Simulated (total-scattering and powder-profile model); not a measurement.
# Distances between atoms in RhSi: the function G(r)

RhSi, orthorhombic, space group Pnma (No. 62), with a = 5.549 Å, b = 3.088 Å and c = 6.388 Å (computed by DFT). Total scattering of X-rays by this structure would give the G(r) below, computed and cut at Q = 30 Å⁻¹.

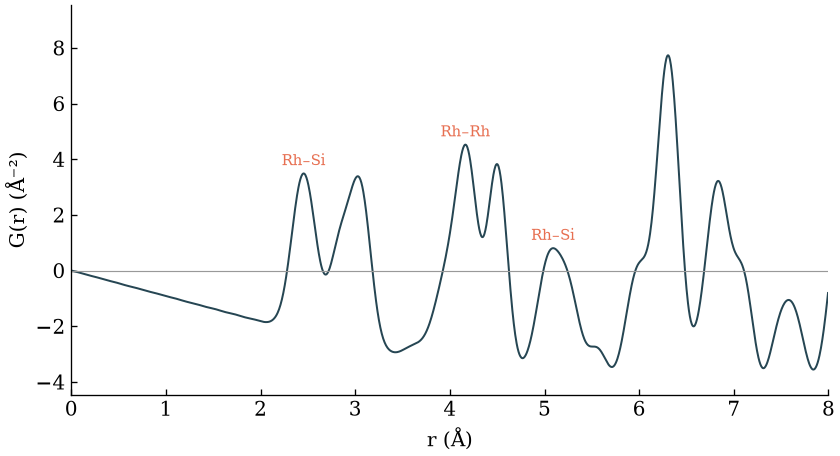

The first peak, at 2.45 Å, comes from Rh–Si pairs: in the structure Rh has six Si neighbours at 2.41 to 2.51 Å. Si–Si pairs at 2.66 Å lie under the same peak or beside it. Next come Rh–Rh pairs at 2.84 Å. Below the first distance there are no pairs, so G(r) falls along −4πρ₀r, here with ρ₀ = 0.073 atoms/Å³. With X-rays a pair counts by the product of its electrons: Rh–Rh weighs 10 times as much as Si–Si.
